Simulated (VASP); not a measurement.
# Electron bands of PbS, by element

Galena (PbS) in the cubic space group Fm3̄m; a = 5.921 Å. Calculated in VASP with the AM05 functional (6 × 6 × 6 k-points). The size of the dots shows how much of each state lies on each element, as shares of the weight projected on atoms.

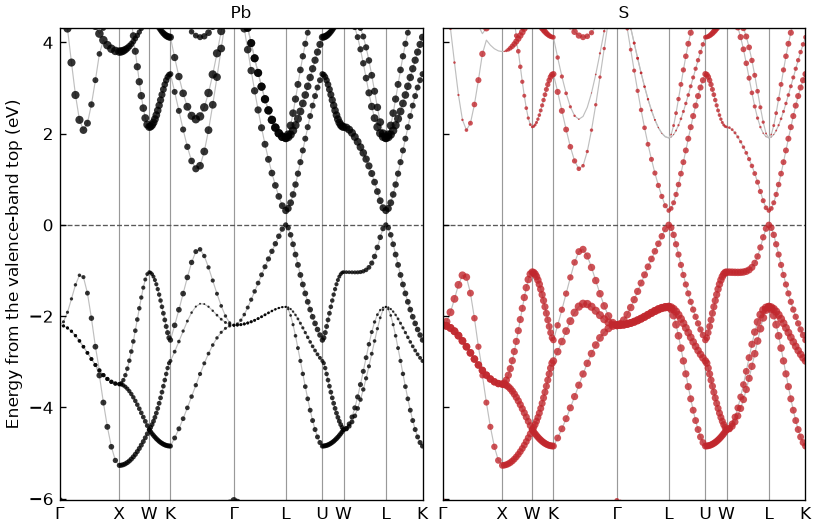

At the valence-band top, at L, 61 % of the weight lies on S and 39 % on Pb. At the conduction-band bottom, at L, 71 % of the weight lies on Pb and 29 % on S. Both band edges lie at L on this path. The smallest gap on the path, 0.32 eV, is a vertical one to within 0.01 eV. Spin–orbit coupling is left out; with Pb in the crystal it would split and shift some of these bands, gaps included.

The run (VASP, SCF and bands, AM05, PbS, 2 atoms, k-mesh 6×6×6, cutoff 400 eV) took 43 s on 2 MPI ranks of AMD EPYC 7R43 (Zen 3), shared host.
